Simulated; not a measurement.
System: MnCu$_{2}$Cl$_{4}$.

Space group Amm2; spin-polarised. Net moment 5.0 μB in the 7-atom cell of the calculation; other magnetic orders weren't tried. The cell comes from a database of computed structures, not from a measurement.

The calculation's input:

```
crystal:
  lattice:
    - [3.847131, 0.0, 0.0]
    - [0.0, 5.255551, 3.778124]
    - [0.0, -5.255551, 3.778124]
  atoms:
    - { symbol: Mn, position: [0.0, 0.222026, 0.222026], spin: 4.0 }
    - { symbol: Cu, position: [0.5, 0.495789, 0.838179] }
    - { symbol: Cu, position: [0.5, 0.838179, 0.495789] }
    - { symbol: Cl, position: [0.0, 0.493603, 0.018388] }
    - { symbol: Cl, position: [0.5, 0.484485, 0.484485] }
    - { symbol: Cl, position: [0.5, 0.01753, 0.01753] }
    - { symbol: Cl, position: [0.0, 0.018388, 0.493603] }
magnetization:
  spin_polarized: true
basis:
  ecutwfc: 500
  fft_grid_basis: typed
kpoints:
  mp_grid: { grid: [8, 4, 4] }
hamiltonian:
  xc: r2scan
  pseudopotentials: { kind: paw }
scf:
  occupations: { method: gaussian, width: 0.05 }
output:
  forces: true
  stress: true
  eigenvalues: true
  bader: true
  write_density: true
  volumetric_format: npy
  populations: true
  elf: true
```

Launched as:

```sh
dft run input.yaml --threads 2 --pin off --max-ram 4096MiB --backend cpu --events-out ev --progress --plain --runs-dir out
```

The picture shows the conventional cell (a = 3.85 Å, b = 10.51 Å, c = 7.56 Å, α = 90.00°, β = 90.00°, γ = 90.00°).

The calculation used an electronic-structure code, DFT r2SCAN, scalar-relativistic, plane waves, PAW.

Question: How does the converged density differ from a superposition of free atoms?

Answer: Cl–Cu (2.25 Å): Δρ is +0.06 e/Å³ at the midpoint. Cl–Mn (2.47 Å): Δρ is +0.05 e/Å³ at the midpoint. Over the whole cell, outside the masked cores, the largest gain, 0.1 e/Å³, lies 0.9 Å from a chlorine nucleus and 1.4 Å from a copper one, and the largest loss, 0.06 e/Å³, lies 1.0 Å from a manganese nucleus. In all about 0.17 e an atom is rearranged against the free atoms. Bader charges: Mn +1.42, Cu +0.66 and Cl −0.73 to −0.66 e.

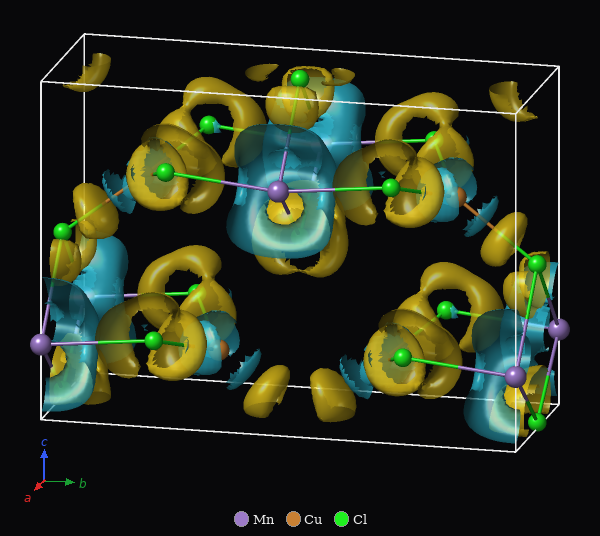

Computed deformation density: yellow surfaces at +0.03 and cyan ones at −0.03 e/Å³, in the conventional cell seen slightly off an axis (the regions close to the nuclei are left out).

Cores are masked to 0.9 Å (Mn), 0.9 Å (Cu) and 0.7 Å (Cl).

Core electrons are frozen (PAW), so the fields are smoothed inside the atomic spheres.

Run time: 2.2 min on 2 threads of Arm Neoverse V2 (shared host), peak memory 0.96 GiB.
